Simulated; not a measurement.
# CsO (011): surface energy and levels

This session takes CsO and sets out to relax the bulk, then compute energy, relaxation and work function or band edges of the (011) face.

Method: DFT PBE, scalar-relativistic, plane waves, PAW.

## Step 1: Starting point

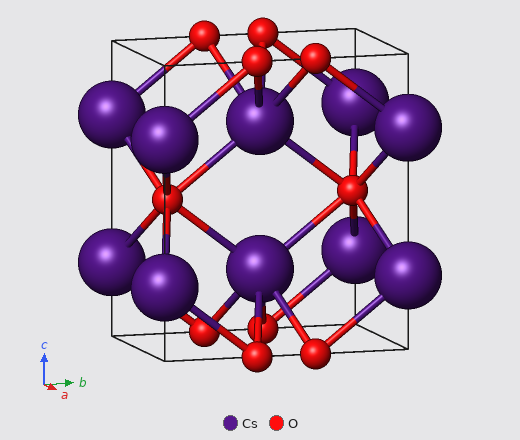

The starting structure, seen slightly off an axis (caesium purple, oxygen red). Atoms on the faces are drawn again on the opposite ones. The cell drawn here is the conventional one.

Structure file:

```cif
data_structure
_symmetry_space_group_name_H-M 'P 1'
_symmetry_Int_Tables_number 1
_cell_length_a 5.3975
_cell_length_b 5.3975
_cell_length_c 5.3975
_cell_angle_alpha 132.797
_cell_angle_beta 106.882
_cell_angle_gamma 91.731
_cell_volume 104.45
loop_
_atom_site_label
_atom_site_type_symbol
_atom_site_fract_x
_atom_site_fract_y
_atom_site_fract_z
_atom_site_occupancy
Cs1 Cs 0.25000 0.25000 0.00000 1
Cs2 Cs 0.75000 0.75000 0.00000 1
O1 O 0.62000 0.00000 0.62000 1
O2 O 0.38000 0.00000 0.38000 1
```

Source of the structure: the Crystallography Open Database.

## Step 2: Quick check of gap, pressure and forces

File input.yaml:

```yaml
crystal:
  lattice:
    - [-2.161, 3.215, 3.7585]
    - [2.161, -3.215, 3.7585]
    - [2.161, 3.215, -3.7585]
  atoms:
    - { symbol: Cs, position: [0.25, 0.25, 0.0] }
    - { symbol: Cs, position: [0.75, 0.75, 0.0] }
    - { symbol: O, position: [0.62, 0.0, 0.62] }
    - { symbol: O, position: [0.38, 0.0, 0.38] }
basis:
  ecutwfc: 420
kpoints:
  mp_grid: { grid: [6, 6, 6] }
hamiltonian:
  xc: pbe
scf:
  occupations: { method: gaussian, width: 0.1 }
output:
  forces: true
  stress: true
  eigenvalues: true
```

Output, cut to the lines that bear on the results:

```text
Warning: RAYON_NUM_THREADS=1 ignored (pool sized by the plan → 1); use --threads N
[...]
Pseudopotentials: kind: paw
Pseudopotential: Cs, paw, valence charge 9, recommended cutoff 420 eV (normal), Cs.paw
Pseudopotential: O, paw, valence charge 6, recommended cutoff 420 eV (normal), O.paw
Functional definition: PBE
[...]
Crystal: 4 atoms, lattice volume = 104.450 Å³
Basis set: ecut = 420 eV, 2017 PW (Γ), exchange–correlation on 80×80×80 points (8 copies of the dense FFT grid, shifted against one another)
Bands: 19, of which v1, the nominal top of the filled ones, is band 15 counted from 1 (14 counted from 0)
Symmetry: 8 space group operations
Space group: Immm (ITA 71), of the structure as read, at distance tolerance 4.7e-5 Å
[...]
Free energy (F): -12475.432607 eV
[...]
E sigma→0 (E₀):  -12475.432607 eV
Fermi energy:    7.658071 eV
[...]
--- Forces (eV/Å), atoms counted from 1 ---
  atom   1  Cs     0.00000000     0.00000000     0.12952772
  atom   2  Cs     0.00000000     0.00000000    -0.12952772
  atom   3  O      0.00000000    -0.65620506     0.00000000
  atom   4  O      0.00000000     0.65620506     0.00000000
[...]
--- Stress (GPa, compression-positive) ---
        0.908584       0.000000       0.000000
        0.000000      -0.144309       0.000000
        0.000000       0.000000       1.071539
  P = ⅓ Tr σ = 0.6119 GPa (6.119 kbar)
--- Band table (eV; the first three rows and the last of 46) ---
  k-point 0: bands = ["-15.3782", "-14.7677", "-12.9638", "-7.7999", "-2.6347", "-2.4503", "-1.7688", "-1.5401", "-1.4193", "-1.1611", "1.6692", "3.0931", "3.1732", "6.0154", "6.7077", "8.7324", "8.8187", "9.7832", "11.0210"]
[...]
```

Run time: 5.3 s. Hardware: 1 thread of an Arm CPU, shared host; peak memory 0.39 GiB.

Read-out: pressure 0.6 GPa, largest force 0.66 eV/Å, gap on this mesh 1.90 eV. With stress or forces this large, a rough relaxation on a coarse mesh goes ahead of the careful one.

## Step 3: Rough relaxation on the coarse mesh

Edit input.yaml of step 2 so:

```diff
@@ -22 +22,6 @@
   eigenvalues: true
+relax:
+  adjacent_minimum: "off"
+  f_tol: 0.05
+  max_steps: 80
+  cell: { stress_tol: 0.5 }
```

Output:

```text
Warning: RAYON_NUM_THREADS=1 ignored (pool sized by the plan → 1); use --threads N
Engine: dft, aarch64-unknown-linux-gnu
[... 4 set-up lines as earlier in the session ...]
  parameter kappa = 0.804
  parameter beta = 0.06672455060314922
  exchange = pbe_x(kappa = kappa, mu = beta*pi^2/3)
  correlation = pbe_c(beta = beta)
Crystal: 4 atoms, lattice volume = 104.450 Å³
Basis set: ecut = 420 eV, 2017 PW (Γ), exchange–correlation on 80×80×80 points (8 copies of the dense FFT grid, shifted against one another)
Bands: 19, of which v1, the nominal top of the filled ones, is band 15 counted from 1 (14 counted from 0)
[... 2 set-up lines as earlier in the session ...]
k-points: 46 of 216
Non-local potential: Cs, projectors of the file, l = 0: 3, l = 1: 2, l = 2: 2, l = 3: 2
Non-local potential: O, projectors of the file, l = 0: 2, l = 1: 2, l = 2: 1
PAW form: soft (Blöchl's): semilocal exchange-correlation on the pseudo side does not see the compensation charge
PAW one-centre angular grid: Cs, 194 points (default); XC on 64 Gauss nodes
PAW one-centre angular grid: O, 110 points (default); XC on 64 Gauss nodes
Initial density: superposition of atomic densities (neutral atoms: chi_scale 0, normalization atom), corrected by the library's trained network
Initial wavefunctions: pseudopotential atomic-orbital guess
Functional: x = pbe(κ = 0.804, μ = 0.2195149727645171), c = pbe(β = 0.06672455060314922)
SCF iter   1: F=—  HF=-12475.432402 eV  |F-HF|=—  |Δ(HF+E_count)|=         —  Δρ=2.74e-3  dr2=8.06e-3  ethr=1.77e-3  ⟨swp⟩=5.9  Hψ=4786  notcnv=0
preconditioner: auto → none  [insulator: Δε(μ)=1.842 eV  Ē_g=10.211 eV  σ=0.100 eV  W_gap=1.00  n_scr=16 (ndim 8)  ℏωp=17.8 eV  f_vac=0.085  D(μ)=0.00/eV (n_scr^D=0)  ε∞_Penn≈4.0]
SCF iter   2: F=—  HF=-12475.432875 eV  |F-HF|=—  |Δ(HF+E_count)|=   4.74e-4  Δρ=2.22e-3  dr2=4.02e-3  ethr=2.69e-5  ⟨swp⟩=2.0  Hψ=1902  notcnv=0
SCF iter   3: F=—  HF=-12475.432253 eV  |F-HF|=—  |Δ(HF+E_count)|=   6.22e-4  Δρ=7.00e-4  dr2=3.54e-4  ethr=1.34e-5  ⟨swp⟩=2.0  Hψ=1205  notcnv=0
SCF iter   4: F=—  HF=-12475.432589 eV  |F-HF|=—  |Δ(HF+E_count)|=   3.36e-4  Δρ=1.65e-4  dr2=1.83e-5  ethr=1.18e-6  ⟨swp⟩=2.0  Hψ=1528  notcnv=0
SCF iter   5: F=—  HF=-12475.432606 eV  |F-HF|=—  |Δ(HF+E_count)|=   1.68e-5  Δρ=4.04e-5  dr2=9.02e-7  ethr=6.11e-8  ⟨swp⟩=2.1  Hψ=1383  notcnv=0
SCF iter   6: F=—  HF=-12475.432607 eV  |F-HF|=—  |Δ(HF+E_count)|=   1.64e-6  Δρ=1.21e-5  dr2=1.55e-7  ethr=3.33e-10  ⟨swp⟩=6.9  Hψ=4600  notcnv=0
SCF iter   7: F=-12475.432607 eV  HF=-12475.432607 eV  |F-HF|=2.19e-9  |Δ(HF+E_count)|=   1.55e-8  Δρ=2.71e-6  dr2=8.32e-9  ethr=3.33e-10  ⟨swp⟩=4.3  Hψ=3030  notcnv=0
SCF 1 converged in 7 iterations: F = -12475.432607 eV  dr2 = 8.32e-9
relax step   1: F+E_penalty+E_count = -12475.43260736 eV  Δ(F+E_penalty+E_count) = +0.000e0 eV  max|allowed force component| = 6.562e-1 eV/Å  Δτ_max = 0.0000 Å  P = +0.612 GPa  Ω = 104.450 Å³  (7 SCF iters, dr2 threshold 1.00e-7 eV, accepted)
Crystal: 4 atoms, lattice volume = 111.627 Å³
Basis set: ecut = 420 eV, 2213 PW (Γ), exchange–correlation on 80×80×80 points (8 copies of the dense FFT grid, shifted against one another)
Initial density: handed on by an earlier stage of this run
Initial wavefunctions: those handed on with the density
iter 1 solved again at ethr=5.68e-4 eV; its pass at ethr=3.10e-3 eV (dr2=1.71e-1 eV) is discarded
SCF iter   1: F=—  HF=-12475.486197 eV  |F-HF|=—  |Δ(HF+E_count)|=         —  Δρ=1.20e-2  dr2=1.69e-1  ethr=5.68e-4  ⟨swp⟩=2.0  Hψ=5709  notcnv=0
preconditioner: auto → none  [insulator: Δε(μ)=2.034 eV  Ē_g=10.274 eV  σ=0.100 eV  W_gap=1.00  n_scr=16 (ndim 8)  ℏωp=17.2 eV  f_vac=0.109  D(μ)=0.00/eV (n_scr^D=0)  ε∞_Penn≈3.8]
SCF iter   2: F=—  HF=-12475.463943 eV  |F-HF|=—  |Δ(HF+E_count)|=   2.23e-2  Δρ=9.31e-3  dr2=9.26e-2  ethr=5.63e-4  ⟨swp⟩=3.0  Hψ=1773  notcnv=0
SCF iter   3: F=—  HF=-12475.443472 eV  |F-HF|=—  |Δ(HF+E_count)|=   2.05e-2  Δρ=3.05e-3  dr2=3.51e-3  ethr=3.09e-4  ⟨swp⟩=2.0  Hψ=1638  notcnv=0
SCF iter   4: F=—  HF=-12475.443494 eV  |F-HF|=—  |Δ(HF+E_count)|=   2.18e-5  Δρ=1.21e-3  dr2=3.53e-4  ethr=1.17e-5  ⟨swp⟩=2.1  Hψ=1322  notcnv=0
SCF iter   5: F=—  HF=-12475.443633 eV  |F-HF|=—  |Δ(HF+E_count)|=   1.39e-4  Δρ=9.74e-5  dr2=3.58e-6  ethr=1.18e-6  ⟨swp⟩=2.2  Hψ=1485  notcnv=0
SCF iter   6: F=-12475.443637 eV  HF=-12475.443637 eV  |F-HF|=1.91e-7  |Δ(HF+E_count)|=   3.97e-6  Δρ=1.45e-5  dr2=1.28e-7  ethr=1.33e-9  ⟨swp⟩=7.7  Hψ=4680  notcnv=0
SCF 2 converged in 6 iterations: F = -12475.443637 eV  dr2 = 1.28e-7
relax step   2: F+E_penalty+E_count = -12475.44363705 eV  Δ(F+E_penalty+E_count) = -1.103e-2 eV  max|allowed force component| = 3.129e-1 eV/Å  Δτ_max = 0.1051 Å  P = -0.374 GPa  Ω = 111.627 Å³  energy of the carried Pulay correction = -1.076e-2 eV  (6 SCF iters, dr2 threshold 4.00e-7 eV, accepted)
Crystal: 4 atoms, lattice volume = 110.132 Å³
Basis set: ecut = 420 eV, 2149 PW (Γ), exchange–correlation on 80×80×80 points (8 copies of the dense FFT grid, shifted against one another)
iter 1 solved again at ethr=8.44e-5 eV; its pass at ethr=3.10e-3 eV (dr2=2.53e-2 eV) is discarded
SCF iter   1: F=—  HF=-12475.466918 eV  |F-HF|=—  |Δ(HF+E_count)|=         —  Δρ=3.41e-3  dr2=2.64e-2  ethr=8.44e-5  ⟨swp⟩=1.1  Hψ=5338  notcnv=0
preconditioner: auto → none  [insulator: Δε(μ)=1.669 eV  Ē_g=10.160 eV  σ=0.100 eV  W_gap=1.00  n_scr=16 (ndim 8)  ℏωp=17.3 eV  f_vac=0.102  D(μ)=0.00/eV (n_scr^D=0)  ε∞_Penn≈3.9]
SCF iter   2: F=—  HF=-12475.460573 eV  |F-HF|=—  |Δ(HF+E_count)|=   6.35e-3  Δρ=2.96e-3  dr2=7.97e-3  ethr=8.44e-5  ⟨swp⟩=2.0  Hψ=1533  notcnv=0
SCF iter   3: F=—  HF=-12475.458885 eV  |F-HF|=—  |Δ(HF+E_count)|=   1.69e-3  Δρ=1.04e-3  dr2=9.10e-4  ethr=2.66e-5  ⟨swp⟩=2.0  Hψ=1507  notcnv=0
SCF iter   4: F=—  HF=-12475.458700 eV  |F-HF|=—  |Δ(HF+E_count)|=   1.86e-4  Δρ=4.49e-4  dr2=7.05e-5  ethr=3.03e-6  ⟨swp⟩=2.2  Hψ=1750  notcnv=0
SCF iter   5: F=—  HF=-12475.458696 eV  |F-HF|=—  |Δ(HF+E_count)|=   4.09e-6  Δρ=7.99e-5  dr2=1.82e-6  ethr=2.35e-7  ⟨swp⟩=2.7  Hψ=1476  notcnv=0
SCF iter   6: F=-12475.458697 eV  HF=-12475.458697 eV  |F-HF|=4.35e-8  |Δ(HF+E_count)|=   1.40e-6  Δρ=1.01e-5  dr2=3.98e-8  ethr=1.33e-9  ⟨swp⟩=6.2  Hψ=4486  notcnv=0
SCF 3 converged in 6 iterations: F = -12475.458697 eV  dr2 = 3.98e-8
relax step   3: F+E_penalty+E_count = -12475.45869708 eV  Δ(F+E_penalty+E_count) = -1.506e-2 eV  max|allowed force component| = 1.125e-1 eV/Å  Δτ_max = 0.0513 Å  P = -0.212 GPa  Ω = 110.132 Å³  energy of the carried Pulay correction = -8.580e-3 eV  (6 SCF iters, dr2 threshold 4.00e-7 eV, accepted)
Crystal: 4 atoms, lattice volume = 109.573 Å³
Basis set: ecut = 420 eV, 2125 PW (Γ), exchange–correlation on 80×80×80 points (8 copies of the dense FFT grid, shifted against one another)
iter 1 solved again at ethr=3.51e-6 eV; its pass at ethr=3.10e-3 eV (dr2=1.05e-3 eV) is discarded
SCF iter   1: F=—  HF=-12475.460594 eV  |F-HF|=—  |Δ(HF+E_count)|=         —  Δρ=9.56e-4  dr2=1.12e-3  ethr=3.51e-6  ⟨swp⟩=2.1  Hψ=5155  notcnv=0
preconditioner: auto → none  [insulator: Δε(μ)=1.743 eV  Ē_g=10.211 eV  σ=0.100 eV  W_gap=1.00  n_scr=16 (ndim 8)  ℏωp=17.4 eV  f_vac=0.099  D(μ)=0.00/eV (n_scr^D=0)  ε∞_Penn≈3.9]
SCF iter   2: F=—  HF=-12475.460367 eV  |F-HF|=—  |Δ(HF+E_count)|=   2.27e-4  Δρ=7.60e-4  dr2=3.79e-4  ethr=3.51e-6  ⟨swp⟩=2.0  Hψ=1397  notcnv=0
SCF iter   3: F=—  HF=-12475.460285 eV  |F-HF|=—  |Δ(HF+E_count)|=   8.17e-5  Δρ=3.22e-4  dr2=5.31e-5  ethr=1.26e-6  ⟨swp⟩=2.0  Hψ=1392  notcnv=0
SCF iter   4: F=—  HF=-12475.460280 eV  |F-HF|=—  |Δ(HF+E_count)|=   4.97e-6  Δρ=1.50e-4  dr2=4.78e-6  ethr=1.77e-7  ⟨swp⟩=2.0  Hψ=1103  notcnv=0
SCF iter   5: F=-12475.460282 eV  HF=-12475.460282 eV  |F-HF|=1.58e-7  |Δ(HF+E_count)|=   1.81e-6  Δρ=2.98e-5  dr2=1.63e-7  ethr=1.33e-9  ⟨swp⟩=4.2  Hψ=4620  notcnv=0
SCF 4 converged in 5 iterations: F = -12475.460282 eV  dr2 = 1.63e-7
relax step   4: F+E_penalty+E_count = -12475.46028244 eV  Δ(F+E_penalty+E_count) = -1.585e-3 eV  max|allowed force component| = 1.305e-2 eV/Å  Δτ_max = 0.0068 Å  P = -0.039 GPa  Ω = 109.573 Å³  energy of the carried Pulay correction = -7.756e-3 eV  (5 SCF iters, dr2 threshold 4.00e-7 eV, accepted)
Initial wavefunctions: pseudopotential atomic-orbital guess (no wavefunctions were taken with the density)
iter 1 solved again at ethr=5.48e-7 eV; its pass at ethr=3.10e-3 eV (dr2=1.64e-4 eV) is discarded
SCF iter   1: F=—  HF=-12475.468912 eV  |F-HF|=—  |Δ(HF+E_count)|=         —  Δρ=2.95e-4  dr2=1.39e-5  ethr=5.48e-7  ⟨swp⟩=2.8  Hψ=6938  notcnv=0
preconditioner: auto → none  [insulator: Δε(μ)=1.766 eV  Ē_g=10.220 eV  σ=0.100 eV  W_gap=1.00  n_scr=16 (ndim 8)  ℏωp=17.4 eV  f_vac=0.100  D(μ)=0.00/eV (n_scr^D=0)  ε∞_Penn≈3.9]
SCF iter   2: F=—  HF=-12475.469317 eV  |F-HF|=—  |Δ(HF+E_count)|=   4.05e-4  Δρ=1.45e-4  dr2=9.25e-6  ethr=4.64e-8  ⟨swp⟩=2.0  Hψ=1474  notcnv=0
SCF iter   3: F=—  HF=-12475.469417 eV  |F-HF|=—  |Δ(HF+E_count)|=   9.95e-5  Δρ=9.11e-5  dr2=3.26e-6  ethr=3.08e-8  ⟨swp⟩=2.0  Hψ=1343  notcnv=0
SCF iter   4: F=—  HF=-12475.469460 eV  |F-HF|=—  |Δ(HF+E_count)|=   4.30e-5  Δρ=1.03e-5  dr2=2.85e-8  ethr=1.09e-8  ⟨swp⟩=2.0  Hψ=1474  notcnv=0
SCF iter   5: F=-12475.469460 eV  HF=-12475.469460 eV  |F-HF|=1.01e-8  |Δ(HF+E_count)|=   5.57e-7  Δρ=2.32e-6  dr2=1.80e-9  ethr=1.33e-11  ⟨swp⟩=5.4  Hψ=3977  notcnv=0
SCF 5 converged in 5 iterations: F = -12475.469460 eV  dr2 = 1.80e-9
relax step   5: F+E_penalty+E_count = -12475.46946047 eV  Δ(F+E_penalty+E_count) = -9.178e-3 eV  max|allowed force component| = 9.272e-3 eV/Å  Δτ_max = 0.0000 Å  P = +0.097 GPa  Ω = 109.573 Å³  stress off target by 1.45e-1 GPa  SCF on the basis re-selected at this cell (its energy is not comparable with the rows above)  (5 SCF iters)
basis re-selected at this cell: Δ(F+E_penalty+E_count) = -9.178e-3 eV, ΔP = +0.135 GPa vs the last step (what re-selecting the basis moved, of the pressure what is left beyond the Pulay correction that the steps carried, after the strain that the cell walked since its last selection, with what the two solves' SCF thresholds leave and, on support functions, any second-order correction that the steps lacked; it is no measure of the basis error at this ecutwfc). This SCF's stress stands 1.45e-1 GPa from its target on what of the cell is left free (relax.cell.stress_tol is 5.00e-1 GPa) and its largest allowed force component is 9.27e-3 eV/Å (relax.f_tol is 5.00e-2 eV/Å): within both
SCF converged after 5 iterations
Free energy (F): -12475.469460 eV
Harris-Foulkes:  -12475.469460 eV  (|F-HF|=1.01e-8)
Internal energy: -12475.469460 eV  (E = F + TS)
E sigma→0 (E₀):  -12475.469460 eV
Fermi energy:    7.285125 eV
--- Per-component energies (eV) ---
  E_band       = -96.311485
  E_kinetic    = 633.375950
  E_local      = -1468.636844  (includes V_loc(G=0)·N_el)
  E_nonlocal   = 156.597045
  E_hartree    = 568.107527
  E_xc         = -497.824977
  E_vxc        = -443.362848  (∫ρ·V_xc dr)
  E_paw        = -10447.661178  (= ΣΔE_a)
  E_vpaw       = -110.505073  (= ΣTr[D̂ρ^β])
  E_aug_tail   = 0.004708  (compensation charges beyond the density's cutoff)
  E_ewald      = -1419.431691
  E_smearing   = -0.000000  (= −TS)
  E_closure    = 0.000000  (closes the sum)
  Σ components = -12475.469460   (vs F -12475.469460, Δ=0.00e0)
--- Forces (eV/Å), atoms counted from 1 ---
  atom   1  Cs     0.00000000     0.00000000     0.00927197
  atom   2  Cs     0.00000000     0.00000000    -0.00927197
  atom   3  O      0.00000000    -0.00914063     0.00000000
  atom   4  O      0.00000000     0.00914063     0.00000000
  max |Σ_I F_I| component: 1.73e-18 eV/Å
--- Stress (GPa, compression-positive) ---
        0.086977       0.000000       0.000000
        0.000000       0.058987       0.000000
        0.000000       0.000000       0.144530
  P = ⅓ Tr σ = 0.0968 GPa (0.968 kbar)
--- Band table (eV; the first three rows and the last of 46) ---
  k-point 0: bands = ["-15.8091", "-15.2728", "-13.6553", "-7.9582", "-3.0030", "-2.8474", "-2.2133", "-2.0691", "-1.9053", "-1.7261", "1.1868", "2.6431", "2.6661", "5.7793", "6.4047", "8.1957", "8.5726", "9.3343", "10.5844"]
  k-point 1: bands = ["-15.7416", "-15.2903", "-13.7073", "-7.9567", "-2.9537", "-2.8757", "-2.3230", "-2.2053", "-1.8740", "-1.8172", "1.2130", "2.6818", "2.8115", "5.7794", "6.2718", "8.4263", "9.2563", "9.6903", "10.9499"]
  k-point 2: bands = ["-15.5922", "-15.3248", "-13.8254", "-7.9540", "-3.1140", "-2.9630", "-2.7087", "-2.0694", "-1.9289", "-1.6719", "1.2642", "2.8290", "3.0079", "5.7811", "5.9270", "8.8626", "9.6886", "9.9793", "10.8030"]
  k-point 45: bands = ["-15.5059", "-15.4894", "-13.7944", "-8.0677", "-3.0656", "-2.8702", "-2.6131", "-1.7390", "-1.5755", "-1.5634", "1.3252", "2.5059", "2.9198", "5.8806", "6.0231", "8.5297", "10.0095", "10.0484", "10.2141"]
--- Relaxed structure (4 steps of the walk, 4 accepted, 1 SCFs on fresh bases) ---
  F+E_penalty+E_count = -12475.46946047 eV   max|allowed force component| = 9.272e-3 eV/Å   (the final SCF, on the basis selected at the relaxed cell)
  cell:  # Å, volume = 109.5731 Å³
    - [-2.1867281610527987, 3.2885923957974397, 3.809247774313378]
    - [2.1867281610527987, -3.2885923957974397, 3.809247774313378]
    - [2.1867281610527987, 3.2885923957974397, -3.809247774313378]
  atoms:
    - { symbol: Cs, position: [0.2562512903801299, 0.2562512903801299, 5.058486030258963e-20] }
    - { symbol: Cs, position: [0.7437487096198702, 0.7437487096198702, 5.058486030258963e-20] }
    - { symbol: O, position: [0.6147356734494601, 4.615467542841045e-19, 0.6147356734494601] }
    - { symbol: O, position: [0.3852643265505398, 4.615467542841045e-19, 0.3852643265505398] }
```

Run time: 28 s. Hardware: 1 thread of an Arm CPU, shared host; peak memory 0.41 GiB.

The steps of the relaxation:

```csv
step,energy from step 1 (eV/cell),largest force component (eV/Å),pressure (GPa),volume (Å³)
1,0.0000,0.6562,0.61,104.45
2,-0.0110,0.3129,-0.37,111.63
3,-0.0261,0.1125,-0.21,110.13
4,-0.0277,0.0131,-0.04,109.57
5,-0.0369,0.0093,0.10,109.57
```

Step 1 is the start. Step 5 repeats the geometry before it on a plane-wave basis chosen anew for that cell, so its energy need not be comparable with the rows above.

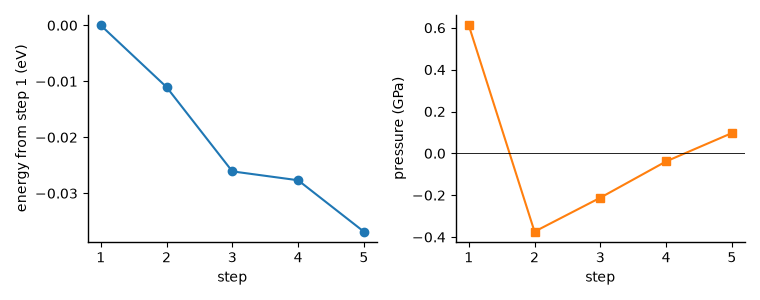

Energy and pressure along the relaxation.

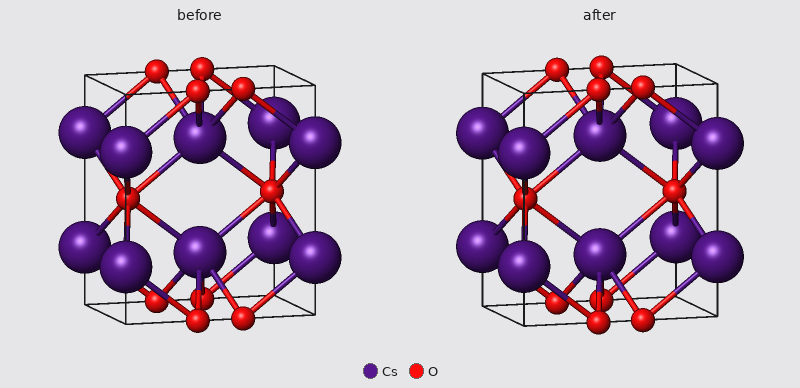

Before and after, at one scale.

Lengths and angles in the start's conventional setting:

|  | before | after | change |
| --- | --- | --- | --- |
| a (Å) | 4.322 | 4.373 | +1.2 % |
| b (Å) | 6.430 | 6.577 | +2.3 % |
| c (Å) | 7.517 | 7.618 | +1.4 % |
| volume (Å³/atom) | 26.11 | 27.39 | +4.9 % |
| shortest distance (Å) | 1.543 | 1.509 | -2.2 % |
| space group (0.01 Å) | Immm | Immm | same |

The run keeps the 8 symmetry operations of the start, so it could not have lowered the symmetry.

[end of part 1 of 4]
